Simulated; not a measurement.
Molecular dynamics of CuNH$_{3}$Cl (part 1 of 2)

System: CuNH$_{3}$Cl.
Method: RKS r2SCAN/6-31G*.

The geometry comes from this level: PBE0-D4/def2-TZVP. Figures and captions count atoms from 1; the log counts them from 0 in places.

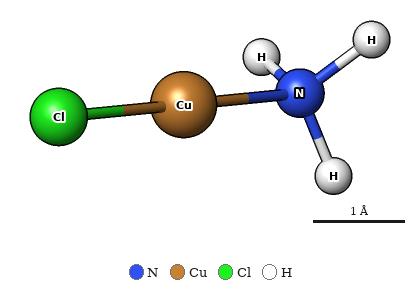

Fig. 1: The starting structure (ball-and-stick view, seen at a tilt). Sticks mark near contacts. Bond lengths as drawn: Cl–Cu 2.08 Å, Cu–N 1.94 Å and H–N 1.02 Å.

### Input file
```yaml
crystal:
  periodic: [false, false, false]
  atoms:
    - {symbol: N, position_ang: [-0.765597, -0.020188, 0.226605]}
    - {symbol: Cu, position_ang: [1.089339, 0.003573, -0.335861]}
    - {symbol: Cl, position_ang: [3.080324, 0.027489, -0.939660]}
    - {symbol: H, position_ang: [-1.161377, -0.952509, 0.159009]}
    - {symbol: H, position_ang: [-1.335360, 0.594284, -0.346305]}
    - {symbol: H, position_ang: [-0.865329, 0.283353, 1.190112]}
basis:
  gaussian: {orbitals: "6-31G*"}
hamiltonian: {xc: {name: r2SCAN}}
md: {timestep: 0.5 fs, n_steps: 50, ensemble: nvt_langevin, temperature: 700, initial_velocities: maxwell_boltzmann, friction: 0.01, seed: 912}
```

Launched with:
```bash
dft run in.yaml --threads 4 --pin off --events-out ev --progress --plain --max-ram 10444MiB
```

### Log
```
Functional definition: r2SCAN
  name "r2SCAN"
  cite "Furness, Kaplan, Ning, Perdew & Sun, J. Phys. Chem. Lett. 11, 8208 (2020) doi:10.1021/acs.jpclett.0c02405"
  cite "Furness, Kaplan, Ning, Perdew & Sun, J. Phys. Chem. Lett. 11, 9248 (2020) doi:10.1021/acs.jpclett.0c03077"
  parent r2scan
  parameter k0 = 0.174
  parameter k1 = 0.065
  parameter a1 = 4.9479
  exchange = r2scan_x(k0 = k0, k1 = k1, a1 = a1)
  correlation = r2scan_c
909 factors; their error is unknown
mean field evaluation 1: about -58686.4147 eV, gradient 6.5e1 eV
mean field evaluation 2: about -58044.1207 eV, gradient 5.3e2 eV
mean field evaluation 4: about -58692.0150 eV, gradient 3.5e1 eV
mean field evaluation 8: about -58693.5349 eV, gradient 6.1e-2 eV
mean field evaluation 16: about -58693.5135 eV, gradient 2.3e-5 eV
mean field -58693.51345028 eV, -2156.9468354053 hartree, gradient 2.3e-5 eV, S^2 0.000000; 0 other end points of the search recorded, 0 dependent functions left out
the calculation of the forces begins
reference -58693.51346375 eV, -2156.9468359003 hartree; 28, 28 occupied and 48, 48 virtual orbitals, 909 factors
md step     0: t =     0.00 fs  T =   583.3 K  F+E_penalty+E_count = -58693.51345028 eV  E_kin = 0.452410 eV  (29 SCF iters)
these checks for a lower state are left out or cut short: starts, cluster_reference, orbital_swaps, neighbouring_geometries, increment
909 factors; their error is unknown
mean field -58693.50359681 eV, -2156.9464732973 hartree, gradient 1.2e-5 eV, S^2 0.000000; 0 other end points of the search recorded, 0 dependent functions left out
the calculation of the forces begins
reference -58693.50361025 eV, -2156.9464737910 hartree; 28, 28 occupied and 48, 48 virtual orbitals, 909 factors
md step     1: t =     0.50 fs  T =   600.4 K  F+E_penalty+E_count = -58693.50359681 eV  E_kin = 0.465645 eV  (32 SCF iters)
[... from here on the SCF iterations and repeated set-up lines of each step are left out, up to the last step ...]
md step     2: t =     1.00 fs  T =   522.2 K  F+E_penalty+E_count = -58693.46588386 eV  E_kin = 0.404967 eV  (31 SCF iters)
md step     3: t =     1.50 fs  T =   463.8 K  F+E_penalty+E_count = -58693.41815781 eV  E_kin = 0.359718 eV  (33 SCF iters)
md step     4: t =     2.00 fs  T =   401.8 K  F+E_penalty+E_count = -58693.38431988 eV  E_kin = 0.311642 eV  (33 SCF iters)
md step     5: t =     2.50 fs  T =   405.3 K  F+E_penalty+E_count = -58693.37800471 eV  E_kin = 0.314300 eV  (32 SCF iters)
md step     6: t =     3.00 fs  T =   408.1 K  F+E_penalty+E_count = -58693.38645547 eV  E_kin = 0.316498 eV  (33 SCF iters)
md step     7: t =     3.50 fs  T =   432.2 K  F+E_penalty+E_count = -58693.39035218 eV  E_kin = 0.335160 eV  (33 SCF iters)
md step     8: t =     4.00 fs  T =   440.2 K  F+E_penalty+E_count = -58693.38328203 eV  E_kin = 0.341407 eV  (32 SCF iters)
md step     9: t =     4.50 fs  T =   415.8 K  F+E_penalty+E_count = -58693.36956104 eV  E_kin = 0.322466 eV  (32 SCF iters)
md step    10: t =     5.00 fs  T =   382.5 K  F+E_penalty+E_count = -58693.35301988 eV  E_kin = 0.296615 eV  (32 SCF iters)
md step    11: t =     5.50 fs  T =   327.7 K  F+E_penalty+E_count = -58693.33366187 eV  E_kin = 0.254127 eV  (32 SCF iters)
md step    12: t =     6.00 fs  T =   312.6 K  F+E_penalty+E_count = -58693.31270854 eV  E_kin = 0.242412 eV  (32 SCF iters)
md step    13: t =     6.50 fs  T =   301.2 K  F+E_penalty+E_count = -58693.29157885 eV  E_kin = 0.233568 eV  (32 SCF iters)
md step    14: t =     7.00 fs  T =   273.5 K  F+E_penalty+E_count = -58693.27541692 eV  E_kin = 0.212097 eV  (33 SCF iters)
md step    15: t =     7.50 fs  T =   298.6 K  F+E_penalty+E_count = -58693.27142801 eV  E_kin = 0.231563 eV  (32 SCF iters)
md step    16: t =     8.00 fs  T =   304.7 K  F+E_penalty+E_count = -58693.28079873 eV  E_kin = 0.236312 eV  (32 SCF iters)
md step    17: t =     8.50 fs  T =   352.9 K  F+E_penalty+E_count = -58693.31060556 eV  E_kin = 0.273695 eV  (32 SCF iters)
md step    18: t =     9.00 fs  T =   395.7 K  F+E_penalty+E_count = -58693.35688406 eV  E_kin = 0.306917 eV  (29 SCF iters)
md step    19: t =     9.50 fs  T =   441.2 K  F+E_penalty+E_count = -58693.40044311 eV  E_kin = 0.342181 eV  (32 SCF iters)
md step    20: t =    10.00 fs  T =   478.8 K  F+E_penalty+E_count = -58693.42859338 eV  E_kin = 0.371330 eV  (32 SCF iters)
md step    21: t =    10.50 fs  T =   446.9 K  F+E_penalty+E_count = -58693.43399505 eV  E_kin = 0.346616 eV  (32 SCF iters)
md step    22: t =    11.00 fs  T =   402.8 K  F+E_penalty+E_count = -58693.42608079 eV  E_kin = 0.312405 eV  (32 SCF iters)
md step    23: t =    11.50 fs  T =   388.7 K  F+E_penalty+E_count = -58693.41806279 eV  E_kin = 0.301442 eV  (32 SCF iters)
md step    24: t =    12.00 fs  T =   367.4 K  F+E_penalty+E_count = -58693.41664743 eV  E_kin = 0.284915 eV  (32 SCF iters)
md step    25: t =    12.50 fs  T =   359.0 K  F+E_penalty+E_count = -58693.42183143 eV  E_kin = 0.278409 eV  (32 SCF iters)
md step    26: t =    13.00 fs  T =   362.4 K  F+E_penalty+E_count = -58693.42968636 eV  E_kin = 0.281060 eV  (33 SCF iters)
md step    27: t =    13.50 fs  T =   353.3 K  F+E_penalty+E_count = -58693.43464934 eV  E_kin = 0.273981 eV  (32 SCF iters)
md step    28: t =    14.00 fs  T =   346.7 K  F+E_penalty+E_count = -58693.43237398 eV  E_kin = 0.268882 eV  (32 SCF iters)
md step    29: t =    14.50 fs  T =   367.9 K  F+E_penalty+E_count = -58693.42705650 eV  E_kin = 0.285294 eV  (32 SCF iters)
md step    30: t =    15.00 fs  T =   388.0 K  F+E_penalty+E_count = -58693.41358401 eV  E_kin = 0.300939 eV  (32 SCF iters)
md step    31: t =    15.50 fs  T =   377.4 K  F+E_penalty+E_count = -58693.39016326 eV  E_kin = 0.292661 eV  (32 SCF iters)
md step    32: t =    16.00 fs  T =   387.1 K  F+E_penalty+E_count = -58693.36339782 eV  E_kin = 0.300199 eV  (32 SCF iters)
md step    33: t =    16.50 fs  T =   325.2 K  F+E_penalty+E_count = -58693.33970003 eV  E_kin = 0.252209 eV  (32 SCF iters)
md step    34: t =    17.00 fs  T =   309.5 K  F+E_penalty+E_count = -58693.33133491 eV  E_kin = 0.240024 eV  (32 SCF iters)
md step    35: t =    17.50 fs  T =   319.2 K  F+E_penalty+E_count = -58693.34654399 eV  E_kin = 0.247588 eV  (32 SCF iters)
md step    36: t =    18.00 fs  T =   341.9 K  F+E_penalty+E_count = -58693.38308716 eV  E_kin = 0.265182 eV  (32 SCF iters)
md step    37: t =    18.50 fs  T =   418.0 K  F+E_penalty+E_count = -58693.42753562 eV  E_kin = 0.324162 eV  (29 SCF iters)
md step    38: t =    19.00 fs  T =   454.2 K  F+E_penalty+E_count = -58693.45649877 eV  E_kin = 0.352235 eV  (32 SCF iters)
md step    39: t =    19.50 fs  T =   473.6 K  F+E_penalty+E_count = -58693.45276525 eV  E_kin = 0.367281 eV  (33 SCF iters)
md step    40: t =    20.00 fs  T =   434.8 K  F+E_penalty+E_count = -58693.41334656 eV  E_kin = 0.337228 eV  (33 SCF iters)
md step    41: t =    20.50 fs  T =   399.4 K  F+E_penalty+E_count = -58693.35776350 eV  E_kin = 0.309748 eV  (32 SCF iters)
md step    42: t =    21.00 fs  T =   373.0 K  F+E_penalty+E_count = -58693.31762075 eV  E_kin = 0.289257 eV  (32 SCF iters)
md step    43: t =    21.50 fs  T =   375.1 K  F+E_penalty+E_count = -58693.31642351 eV  E_kin = 0.290890 eV  (32 SCF iters)
md step    44: t =    22.00 fs  T =   409.1 K  F+E_penalty+E_count = -58693.35103093 eV  E_kin = 0.317311 eV  (32 SCF iters)
md step    45: t =    22.50 fs  T =   489.5 K  F+E_penalty+E_count = -58693.39752887 eV  E_kin = 0.379673 eV  (32 SCF iters)
md step    46: t =    23.00 fs  T =   582.0 K  F+E_penalty+E_count = -58693.43446606 eV  E_kin = 0.451366 eV  (32 SCF iters)
md step    47: t =    23.50 fs  T =   628.1 K  F+E_penalty+E_count = -58693.45601461 eV  E_kin = 0.487167 eV  (33 SCF iters)
md step    48: t =    24.00 fs  T =   615.5 K  F+E_penalty+E_count = -58693.46120384 eV  E_kin = 0.477377 eV  (32 SCF iters)
md step    49: t =    24.50 fs  T =   609.1 K  F+E_penalty+E_count = -58693.44964655 eV  E_kin = 0.472430 eV  (32 SCF iters)
these checks for a lower state are left out or cut short: starts, cluster_reference, orbital_swaps, neighbouring_geometries, increment
909 factors; their error is unknown
mean field -58693.42221729 eV, -2156.9434826551 hartree, gradient 1.1e-5 eV, S^2 0.000000; 0 other end points of the search recorded, 0 dependent functions left out
the calculation of the forces begins
reference -58693.42223081 eV, -2156.9434831518 hartree; 28, 28 occupied and 48, 48 virtual orbitals, 909 factors
909 factors; their error is unknown
mean field evaluation 416: about -58693.4452 eV, gradient 1.8e-1 eV
mean field -58693.42221729 eV, -2156.9434826551 hartree, gradient 1.2e-5 eV, S^2 0.000000; 1 other end points of the search recorded, 0 dependent functions left out
the calculation of the forces begins
reference -58693.42223081 eV, -2156.9434831518 hartree; 28, 28 occupied and 48, 48 virtual orbitals, 909 factors
md step    50: t =    25.00 fs  T =   540.9 K  F+E_penalty+E_count = -58693.42221729 eV  E_kin = 0.419470 eV  (30 SCF iters)
```

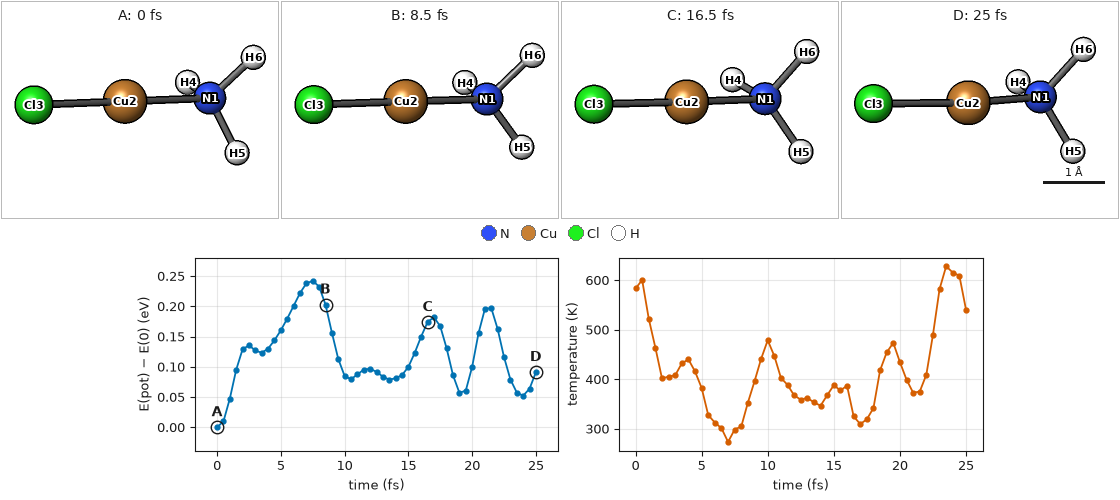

Fig. 2: Frames of the molecular dynamics (ball-and-stick, seen at a tilt) above the curves, on which the letters mark them. The trajectory kept here has 51 frames over 25 fs. The temperature starts at 583 K, ranges from 273 to 628 K and averages 425 K over the second half. The potential energy ends 0.091 eV above its first value. After an unweighted best fit of the last frame on the first, the root-mean-square displacement is 0.10 Å.

```
Total energy: -58693.42223081 eV, -2156.9434831518 hartree
Atom 0 at    -0.670251    -0.101374     0.153717 Å, force    -1.866292     0.909746     0.770586 eV/Å
Atom 1 at     1.045100     0.054324    -0.337091 Å, force     0.817954    -0.258189    -0.397727 eV/Å
Atom 2 at     3.043455    -0.045308    -0.863947 Å, force    -0.233647     0.099568     0.085157 eV/Å
Atom 3 at    -1.023849    -1.061436     0.300630 Å, force     0.415604     0.118130     0.202463 eV/Å
Atom 4 at    -1.408787     0.270558    -0.530394 Å, force     1.126227    -0.029971     1.219688 eV/Å
Atom 5 at    -0.785291     0.400206     1.111907 Å, force    -0.259845    -0.839284    -1.880167 eV/Å
Dipole moment:    -1.703899    -0.037994     0.487830 e Å
```

### Trajectory as extended XYZ (Å, eV, eV/Å), 51 frames, from step=0 to step=50
```
6
Properties=species:S:1:pos:R:3:forces:R:3 step=0 time_fs=0.0 energy=-58693.51345 temperature=583.3
N    -0.7656   -0.0202    0.2266    1.7106   0.0216  -0.5187
Cu    1.0893    0.0036   -0.3359   -0.5493  -0.0073   0.1665
Cl    3.0803    0.0275   -0.9397   -0.5827  -0.0069   0.1767
H    -1.1614   -0.9525    0.1590   -0.2045  -0.2559   0.0108
H    -1.3354    0.5943   -0.3463   -0.2512   0.1667  -0.1275
H    -0.8653    0.2834    1.1901   -0.1230   0.0818   0.2923
6
Properties=species:S:1:pos:R:3:forces:R:3 step=1 time_fs=0.5 energy=-58693.50360 temperature=600.4
N    -0.7626   -0.0195    0.2250    1.2878  -0.9687  -1.4429
Cu    1.0897    0.0048   -0.3353   -0.5649   0.0065   0.1595
Cl    3.0797    0.0264   -0.9394   -0.5696  -0.0079   0.1752
H    -1.1656   -0.9699    0.1667    0.1509   0.3896  -0.0045
H    -1.3566    0.5762   -0.3487   -0.1287   0.1430  -0.0752
H    -0.8774    0.2693    1.1706   -0.1755   0.4374   1.1878
6
Properties=species:S:1:pos:R:3:forces:R:3 step=2 time_fs=1.0 energy=-58693.46588 temperature=522.2
N    -0.7594   -0.0191    0.2236    0.9164  -1.7886  -2.2634
Cu    1.0902    0.0060   -0.3348   -0.5863   0.0188   0.1566
Cl    3.0789    0.0251   -0.9389   -0.5537  -0.0085   0.1724
H    -1.1703   -0.9862    0.1739    0.4591   0.9112  -0.0311
H    -1.3776    0.5576   -0.3497    0.0061   0.1242  -0.0260
H    -0.8903    0.2560    1.1548   -0.2416   0.7429   1.9915
6
Properties=species:S:1:pos:R:3:forces:R:3 step=3 time_fs=1.5 energy=-58693.41816 temperature=463.8
N    -0.7563   -0.0192    0.2222    0.5891  -2.3961  -2.8435
Cu    1.0905    0.0071   -0.3344   -0.6095   0.0305   0.1548
Cl    3.0782    0.0238   -0.9380   -0.5376  -0.0090   0.1694
H    -1.1745   -1.0008    0.1806    0.7125   1.2996  -0.0604
H    -1.3982    0.5383   -0.3503    0.1459   0.1161   0.0197
H    -0.9028    0.2445    1.1438   -0.3004   0.9589   2.5600
6
Properties=species:S:1:pos:R:3:forces:R:3 step=4 time_fs=2.0 energy=-58693.38432 temperature=401.8
N    -0.7533   -0.0193    0.2200    0.2541  -2.7240  -3.0107
Cu    1.0908    0.0081   -0.3340   -0.6307   0.0442   0.1494
Cl    3.0777    0.0225   -0.9369   -0.5234  -0.0099   0.1672
H    -1.1766   -1.0125    0.1860    0.9024   1.5496  -0.0798
H    -1.4195    0.5189   -0.3506    0.3057   0.1073   0.0728
H    -0.9143    0.2371    1.1391   -0.3082   1.0328   2.7010
6
Properties=species:S:1:pos:R:3:forces:R:3 step=5 time_fs=2.5 energy=-58693.37800 temperature=405.3
N    -0.7502   -0.0196    0.2170   -0.1089  -2.7746  -2.6837
Cu    1.0911    0.0091   -0.3337   -0.6514   0.0582   0.1402
Cl    3.0771    0.0211   -0.9356   -0.5054  -0.0109   0.1644
H    -1.1773   -1.0194    0.1895    1.0336   1.6495  -0.0834
H    -1.4403    0.4994   -0.3504    0.4647   0.1225   0.1145
H    -0.9249    0.2339    1.1414   -0.2326   0.9553   2.3480
6
Properties=species:S:1:pos:R:3:forces:R:3 step=6 time_fs=3.0 energy=-58693.38645 temperature=408.1
N    -0.7473   -0.0204    0.2136   -0.4837  -2.6380  -2.0553
Cu    1.0916    0.0099   -0.3332   -0.6728   0.0730   0.1313
Cl    3.0763    0.0198   -0.9341   -0.4839  -0.0123   0.1605
H    -1.1765   -1.0218    0.1922    1.1162   1.6210  -0.0830
H    -1.4603    0.4799   -0.3491    0.6139   0.1597   0.1359
H    -0.9365    0.2327    1.1486   -0.0897   0.7966   1.7107
6
Properties=species:S:1:pos:R:3:forces:R:3 step=7 time_fs=3.5 energy=-58693.39035 temperature=432.2
N    -0.7443   -0.0214    0.2100   -0.9038  -2.3996  -1.3688
Cu    1.0921    0.0108   -0.3328   -0.6942   0.0894   0.1221
Cl    3.0755    0.0186   -0.9328   -0.4616  -0.0143   0.1563
H    -1.1743   -1.0222    0.1950    1.1717   1.5314  -0.0828
H    -1.4810    0.4611   -0.3474    0.7988   0.1769   0.1707
H    -0.9492    0.2330    1.1578    0.0889   0.6163   1.0024
6
Properties=species:S:1:pos:R:3:forces:R:3 step=8 time_fs=4.0 energy=-58693.38328 temperature=440.2
N    -0.7415   -0.0226    0.2063   -1.3483  -2.0915  -0.6985
Cu    1.0927    0.0117   -0.3324   -0.7152   0.1071   0.1138
Cl    3.0746    0.0174   -0.9315   -0.4390  -0.0167   0.1518
H    -1.1698   -1.0211    0.1998    1.1954   1.3927  -0.0959
H    -1.5020    0.4432   -0.3463    1.0206   0.1637   0.2286
H    -0.9628    0.2343    1.1681    0.2866   0.4446   0.3002
6
Properties=species:S:1:pos:R:3:forces:R:3 step=9 time_fs=4.5 energy=-58693.36956 temperature=415.8
N    -0.7391   -0.0238    0.2024   -1.7218  -1.7069  -0.0745
Cu    1.0931    0.0126   -0.3323   -0.7337   0.1265   0.1085
Cl    3.0736    0.0162   -0.9301   -0.4146  -0.0196   0.1458
H    -1.1618   -1.0165    0.2060    1.1601   1.1457  -0.1250
H    -1.5209    0.4268   -0.3461    1.2240   0.1503   0.2791
H    -0.9770    0.2359    1.1784    0.4859   0.3039  -0.3340
6
Properties=species:S:1:pos:R:3:forces:R:3 step=10 time_fs=5.0 energy=-58693.35302 temperature=382.5
N    -0.7371   -0.0252    0.1984   -1.9798  -1.2294   0.4250
Cu    1.0935    0.0136   -0.3323   -0.7482   0.1459   0.1025
Cl    3.0724    0.0148   -0.9286   -0.3888  -0.0228   0.1393
H    -1.1510   -1.0083    0.2118    1.0609   0.7760  -0.1451
H    -1.5367    0.4124   -0.3468    1.3969   0.1417   0.3121
H    -0.9894    0.2397    1.1865    0.6590   0.1887  -0.8337
6
Properties=species:S:1:pos:R:3:forces:R:3 step=11 time_fs=5.5 energy=-58693.33366 temperature=327.7
N    -0.7354   -0.0272    0.1944   -2.1290  -0.6529   0.7717
Cu    1.0937    0.0146   -0.3321   -0.7550   0.1625   0.0924
Cl    3.0713    0.0135   -0.9272   -0.3663  -0.0257   0.1341
H    -1.1391   -0.9976    0.2176    0.9069   0.2837  -0.1530
H    -1.5500    0.3996   -0.3478    1.5508   0.1313   0.3360
H    -0.9987    0.2451    1.1912    0.7927   0.1011  -1.1813
6
Properties=species:S:1:pos:R:3:forces:R:3 step=12 time_fs=6.0 energy=-58693.31271 temperature=312.6
N    -0.7340   -0.0297    0.1908   -2.1157   0.0362   1.0269
Cu    1.0935    0.0153   -0.3318   -0.7495   0.1761   0.0784
Cl    3.0702    0.0123   -0.9257   -0.3494  -0.0281   0.1307
H    -1.1264   -0.9839    0.2239    0.6864  -0.3843  -0.1536
H    -1.5596    0.3876   -0.3482    1.6390   0.1487   0.3257
H    -1.0047    0.2496    1.1936    0.8893   0.0515  -1.4080
6
Properties=species:S:1:pos:R:3:forces:R:3 step=13 time_fs=6.5 energy=-58693.29158 temperature=301.2
N    -0.7328   -0.0321    0.1873   -1.9356   0.7796   1.1911
Cu    1.0930    0.0161   -0.3315   -0.7334   0.1900   0.0596
Cl    3.0691    0.0113   -0.9243   -0.3353  -0.0304   0.1284
H    -1.1116   -0.9700    0.2293    0.4164  -1.1671  -0.1324
H    -1.5656    0.3752   -0.3469    1.6423   0.1999   0.2611
H    -1.0074    0.2539    1.1924    0.9456   0.0281  -1.5079
6
Properties=species:S:1:pos:R:3:forces:R:3 step=14 time_fs=7.0 energy=-58693.27542 temperature=273.5
N    -0.7318   -0.0339    0.1843   -1.6715   1.4730   1.1904
Cu    1.0923    0.0169   -0.3313   -0.7119   0.2035   0.0379
Cl    3.0678    0.0102   -0.9226   -0.3202  -0.0324   0.1263
H    -1.0956   -0.9588    0.2331    0.1470  -1.9322  -0.0907
H    -1.5691    0.3638   -0.3457    1.6054   0.2514   0.1760
H    -1.0066    0.2586    1.1854    0.9513   0.0367  -1.4399
6
Properties=species:S:1:pos:R:3:forces:R:3 step=15 time_fs=7.5 energy=-58693.27143 temperature=298.6
N    -0.7315   -0.0354    0.1817   -1.3258   2.0196   1.0719
Cu    1.0915    0.0178   -0.3309   -0.6882   0.2139   0.0148
Cl    3.0665    0.0091   -0.9207   -0.3052  -0.0334   0.1245
H    -1.0798   -0.9512    0.2365   -0.0873  -2.5853  -0.0422
H    -1.5689    0.3540   -0.3442    1.4965   0.3079   0.0555
H    -1.0027    0.2637    1.1736    0.9100   0.0774  -1.2244
6
Properties=species:S:1:pos:R:3:forces:R:3 step=16 time_fs=8.0 energy=-58693.28080 temperature=304.7
N    -0.7318   -0.0365    0.1796   -0.9235   2.3404   0.8816
Cu    1.0906    0.0186   -0.3305   -0.6629   0.2221  -0.0095
Cl    3.0651    0.0080   -0.9186   -0.2915  -0.0340   0.1232
H    -1.0642   -0.9481    0.2407   -0.2593  -3.0455   0.0032
H    -1.5655    0.3457   -0.3414    1.3043   0.3707  -0.1142
H    -0.9964    0.2695    1.1586    0.8330   0.1463  -0.8843
```

Timing: the run behind this (6 atoms in its input) took 68 s on 4 threads of Arm Neoverse V2. The host was shared, so the time is rough. The program was a development build.
